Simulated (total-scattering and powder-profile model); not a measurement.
# V₂O₅ on a powder diffractometer, simulated

V₂O₅, orthorhombic, space group Pmmn (No. 59); a = 3.564 Å, b = 11.512 Å and c = 4.368 Å. The scan is simulated, not measured: kinematic lines for neutrons of 1.5402 Å (nuclear scattering alone), an instrument's peak width, crystallites of 60 nm and a microstrain of 0.1 %, a background and counting noise; each point is the mean of two steps.

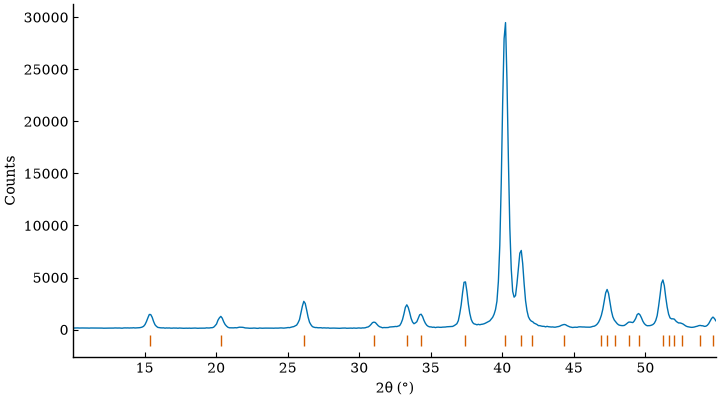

The ticks mark the lines that reach 0.4 % of the strongest; all 12 that reach 3 % of the strongest form maxima of their own. The highest peak, at 40.20°, is (131) with d = 2.241 Å.
